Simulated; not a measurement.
# AlFH2OZn: single points with varied inputs, part 2 of 2

Gaussian basis; the settings change from run to run. Earlier steps stand in the parts before.

### Step 7. rPW86-PBE/pcseg-2

This run has multiplicity 3, atoms shaken by 0.15 Å.

Input file in.yaml:

```yaml
crystal:
  periodic: [false, false, false]
  atoms:
    - {symbol: O, position_ang: [1.112117, -0.129971, -1.386645]}
    - {symbol: Al, position_ang: [0.369150, -0.496820, -0.005369]}
    - {symbol: F, position_ang: [0.773078, -1.464531, 1.465219]}
    - {symbol: Zn, position_ang: [-1.639006, 1.202638, 0.638172]}
    - {symbol: H, position_ang: [1.899230, -0.888926, -1.514971]}
    - {symbol: H, position_ang: [-2.845777, 2.005393, 0.626835]}
basis:
  gaussian: {orbitals: pcseg-2}
magnetization: {spin_polarized: true, initial_magnetization: 2}
hamiltonian: {xc: {name: rPW86-PBE}}
output: {forces: true}
```

Run with:

```sh
> dft run in.yaml --threads 2 --pin off --events-out ev --progress --plain --max-ram 4352MiB
```

What it wrote, cut to the lines that bear on the results:

```text
Functional definition: rPW86-PBE
  name "rPW86-PBE"
  cite "Murray, Lee & Langreth, J. Chem. Theory Comput. 5, 2754 (2009) doi:10.1021/ct900365q"
  cite "Perdew, Burke & Ernzerhof, Phys. Rev. Lett. 77, 3865 (1996) doi:10.1103/PhysRevLett.77.3865"
  parent pbe
[...]
1126 factors; their error is unknown
[...]
mean field -59853.24705350 eV, -2199.5662592283 hartree, gradient 8.9e-5 eV, S^2 2.003977; 1 other end points of the search recorded, 0 dependent functions left out
[...]
reference -59853.24719131 eV, -2199.5662642924 hartree; 32, 30 occupied and 146, 148 virtual orbitals, 1126 factors
Total energy: -59853.24719131 eV, -2199.5662642924 hartree
Atom 0 at     1.112117    -0.129971    -1.386645 Å, force     5.027636    -1.610246    -3.221125 eV/Å
Atom 1 at     0.369150    -0.496820    -0.005369 Å, force    -2.634652    -2.971283     4.289504 eV/Å
Atom 2 at     0.773078    -1.464531     1.465219 Å, force    -0.166751     1.497170    -1.506547 eV/Å
Atom 3 at    -1.639006     1.202638     0.638172 Å, force     2.211274    -0.315667     0.651819 eV/Å
Atom 4 at     1.899230    -0.888926    -1.514971 Å, force    -2.570504     2.737304     0.117427 eV/Å
Atom 5 at    -2.845777     2.005393     0.626835 Å, force    -1.867003     0.662721    -0.331077 eV/Å
Dipole moment:    -0.106302     0.324534    -0.110835 e Å
```

Run time: 13 s. Hardware: 2 threads of Arm Neoverse V1, shared host; peak memory 0.36 GiB.

Largest force 6.184 eV/Å, dipole 1.72 D, ⟨S²⟩ 2.004.

### Step 8. rPW86-PBE/def2-TZVP

Options: atoms shaken by 0.08 Å, a point charge of -1.00 e beside it, D4 dispersion.

Input file in.yaml:

```yaml
crystal:
  periodic: [false, false, false]
  atoms:
    - {symbol: O, position_ang: [1.325536, -0.315578, -1.054965]}
    - {symbol: Al, position_ang: [0.410707, -0.534270, 0.155733]}
    - {symbol: F, position_ang: [0.656556, -1.497581, 1.207014]}
    - {symbol: Zn, position_ang: [-1.639966, 1.130552, 0.212189]}
    - {symbol: H, position_ang: [2.199839, -0.909266, -1.409155]}
    - {symbol: H, position_ang: [-2.891540, 1.933083, 0.512963]}
basis:
  gaussian: {orbitals: def2-TZVP, point_charges: [{charge: -1.00, position_ang: [5.288, 0.184, 0.092]}]}
hamiltonian: {xc: {name: rPW86-PBE}, dispersion: d4}
```

Same command.

What it wrote:

```text
Functional definition: rPW86-PBE
  name "rPW86-PBE"
  cite "Murray, Lee & Langreth, J. Chem. Theory Comput. 5, 2754 (2009) doi:10.1021/ct900365q"
  cite "Perdew, Burke & Ernzerhof, Phys. Rev. Lett. 77, 3865 (1996) doi:10.1103/PhysRevLett.77.3865"
  parent pbe
  exchange = rpw86_x
  correlation = pbe_c
1114 factors; their error is unknown
mean field evaluation 1: about -59839.5449 eV, gradient 1.1e2 eV
mean field evaluation 2: about -59623.8893 eV, gradient 2.7e2 eV
mean field evaluation 4: about -59850.5692 eV, gradient 3.4e1 eV
mean field evaluation 8: about -59854.2646 eV, gradient 2.1e0 eV
mean field evaluation 16: about -59854.2594 eV, gradient 9.9e-4 eV
mean field -59854.25940005 eV, -2199.6034622778 hartree, gradient 5.6e-5 eV, S^2 0.000000; 0 other end points of the search recorded, 0 dependent functions left out
reference -59854.25952084 eV, -2199.6034667165 hartree; 31, 31 occupied and 128, 128 virtual orbitals, 1114 factors
Total energy: -59854.37350250 eV, -2199.6076554654 hartree
```

It took 4.8 s on 2 threads of Arm Neoverse V1, shared host.

### Step 9. HSE06/x2c-TZVPPall

Input file in.yaml:

```yaml
crystal:
  periodic: [false, false, false]
  atoms:
    - {symbol: O, position_ang: [1.357867, -0.271984, -1.155614]}
    - {symbol: Al, position_ang: [0.342281, -0.403360, 0.193583]}
    - {symbol: F, position_ang: [0.744512, -1.519867, 1.353549]}
    - {symbol: Zn, position_ang: [-1.663954, 1.039649, 0.391591]}
    - {symbol: H, position_ang: [2.146283, -0.795602, -1.295587]}
    - {symbol: H, position_ang: [-2.926990, 1.951164, 0.512477]}
basis:
  gaussian: {orbitals: x2c-TZVPPall}
hamiltonian: {xc: {name: HSE06}}
output: {forces: true}
```

Launched as before.

What it wrote, cut to the lines that bear on the results:

```text
Functional definition: HSE06
  name "HSE06"
  cite "Heyd, Scuseria & Ernzerhof, J. Chem. Phys. 118, 8207 (2003) doi:10.1063/1.1564060"
  cite "Krukau, Vydrov, Izmaylov & Scuseria, J. Chem. Phys. 125, 224106 (2006) doi:10.1063/1.2404663"
  cite "Heyd & Scuseria, J. Chem. Phys. 120, 7274 (2004) doi:10.1063/1.1668634"
  cite "Ernzerhof & Perdew, J. Chem. Phys. 109, 3313 (1998) doi:10.1063/1.476928"
  cite "Perdew, Burke & Ernzerhof, Phys. Rev. Lett. 77, 3865 (1996) doi:10.1103/PhysRevLett.77.3865"
  parent pbe
[...]
  # The whole range is PBE's own exchange, as in plane waves. The composition of these papers is wPBEh.
[...]
1296 factors; their error is unknown
80 factors; integrals over basis functions are off by at most 9.4e-7 eV
[...]
mean field -60269.08686646 eV, -2214.8480904882 hartree, gradient 1.8e-5 eV, S^2 0.000000; 0 other end points of the search recorded, 0 dependent functions left out
[...]
reference -60269.08691256 eV, -2214.8480921824 hartree; 31, 31 occupied and 165, 165 virtual orbitals, 1296 factors
Total energy: -60269.08691256 eV, -2214.8480921824 hartree
Relativity: scalar
Atom 0 at     1.357867    -0.271984    -1.155614 Å, force     0.053877    -0.047670     0.007718 eV/Å
Atom 1 at     0.342281    -0.403360     0.193583 Å, force    -0.079406     0.063285    -0.000603 eV/Å
Atom 2 at     0.744512    -1.519867     1.353549 Å, force    -0.014409     0.015779    -0.006663 eV/Å
Atom 3 at    -1.663954     1.039649     0.391591 Å, force    -0.056669     0.039370     0.007927 eV/Å
Atom 4 at     2.146283    -0.795602    -1.295587 Å, force    -0.071412     0.050207     0.008408 eV/Å
Atom 5 at    -2.926990     1.951164     0.512477 Å, force     0.168019    -0.120971    -0.016786 eV/Å
Dipole moment:     0.031845     0.049429    -0.108186 e Å
```

Wall time 5.5 s (2 threads of Arm Neoverse V1, shared host); peak memory 0.49 GiB.

Largest force 0.208 eV/Å, dipole 0.59 D.

### Step 10. B2PLYP/6-31G

Set apart from the defaults: high accuracy.

in.yaml, as its differences from that of step 9:

```diff
@@ -10,4 +10,5 @@
 basis:
-  gaussian: {orbitals: x2c-TZVPPall}
-hamiltonian: {xc: {name: HSE06}}
+  gaussian: {orbitals: 6-31G}
+hamiltonian: {xc: {name: B2PLYP}}
+accuracy: high
 output: {forces: true}
```

Same command.

What it wrote, cut to the lines that bear on the results:

```text
Functional definition: B2PLYP
  name "B2PLYP"
  cite "Grimme, J. Chem. Phys. 124, 034108 (2006) doi:10.1063/1.2148954"
  cite "Becke, Phys. Rev. A 38, 3098 (1988) doi:10.1103/PhysRevA.38.3098"
  cite "Lee, Yang & Parr, Phys. Rev. B 37, 785 (1988) doi:10.1103/PhysRevB.37.785"
[...]
1260 factors; integrals over basis functions are off by at most 6.0e-9 eV
[...]
mean field -59782.24918075 eV, -2196.9571355288 hartree, gradient 9.5e-8 eV, S^2 0.000000; 0 other end points of the search recorded, 0 dependent functions left out
12 core orbitals not correlated, not the lowest: weight in the atoms' cores, before any rotation towards them, 1.000 or more for the frozen orbitals, at most 0.000 for the correlated occupied ones
reference -59782.24920648 eV, -2196.9571364740 hartree; 19, 19 occupied and 33, 33 virtual orbitals, 1260 factors
second order -18.36708950 eV of doubles, -0.00000000 eV of singles
[...]
Total energy: -59787.20832064 eV, -2197.1393805582 hartree
Atom 0 at     1.357867    -0.271984    -1.155614 Å, force     0.471934    -0.069739    -0.437248 eV/Å
Atom 1 at     0.342281    -0.403360     0.193583 Å, force    -1.817430     1.574283    -0.208503 eV/Å
Atom 2 at     0.744512    -1.519867     1.353549 Å, force     0.570279    -1.304013     1.239858 eV/Å
Atom 3 at    -1.663954     1.039649     0.391591 Å, force     0.015756    -0.013081     0.001002 eV/Å
Atom 4 at     2.146283    -0.795602    -1.295587 Å, force     0.676090    -0.131001    -0.581586 eV/Å
Atom 5 at    -2.926990     1.951164     0.512477 Å, force     0.083371    -0.056449    -0.013524 eV/Å
Dipole moment:     0.013532     0.057333    -0.098709 e Å
```

It took 11 s on 2 threads of Arm Neoverse V1, shared host.

Largest force 2.413 eV/Å, dipole 0.55 D.

### Step 11. The runs in one table

```
               level  charge  multiplicity              geometry  functions  energy (eV)   time
       B97M-V/6-31G*       0             1               relaxed         89   -59793.589   44 s
       r2SCANh/6-31G       0             1                scaled         64   -59798.988  3.4 s
rPW86-PBE/cc-pVTZ-DK       0             1               relaxed        190   -60323.866   28 s
       r2SCANh/6-31G       0             1                shaken         64   -59799.369  1.7 s
    PBE-QIDH/cc-pVDZ       0             1               relaxed         99   -59793.329   24 s
   rPW86-PBE/pcseg-2       0             3                shaken        178   -59853.247   13 s
 rPW86-PBE/def2-TZVP       0             1  shaken, point charge        159   -59854.374  4.8 s
  HSE06/x2c-TZVPPall       0             1               relaxed        196   -60269.087  5.5 s
        B2PLYP/6-31G       0             1               relaxed         64   -59787.208   11 s
```

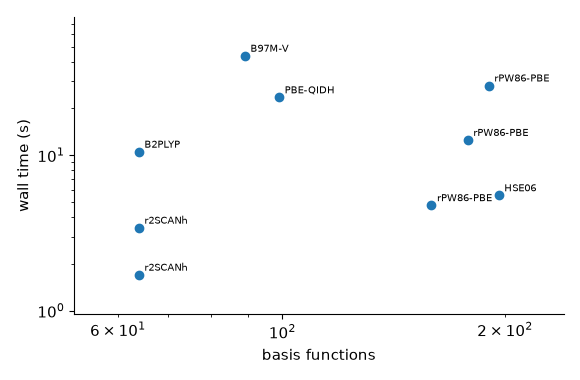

Wall time against the number of basis functions (shared host).

### Step 12. Results

The summary covers parts 1 to 2.

| quantity | value |
| --- | --- |
| runs | 9 |
| quickest | r2SCANh/6-31G, 1.7 s |
| slowest | B97M-V/6-31G*, 44 s |
| spread of total energies, same state and geometry | 536.7 eV |
| dipole, same state and geometry | 0.55 to 0.71 D |

**Reading.** B97M-V/6-31G* took 26 times as long as r2SCANh/6-31G. The jobs differ in tasks and options as well as level. The totals spread over 537 eV; they can't be compared across methods or bases. Some of these runs are scalar-relativistic and others not, which shifts the totals of all-electron atoms past neon by eV; core potentials, where a basis has them, take the core out of the total altogether. At the PBE0-D4/def2-TZVP geometry and in the same state, runs without warnings or point charges leave forces up to 2.41 eV/Å (B2PLYP/6-31G), against 8.0 eV/Å where the atoms were moved. At that geometry and state the dipole changes by 28 % between the lowest and highest value.
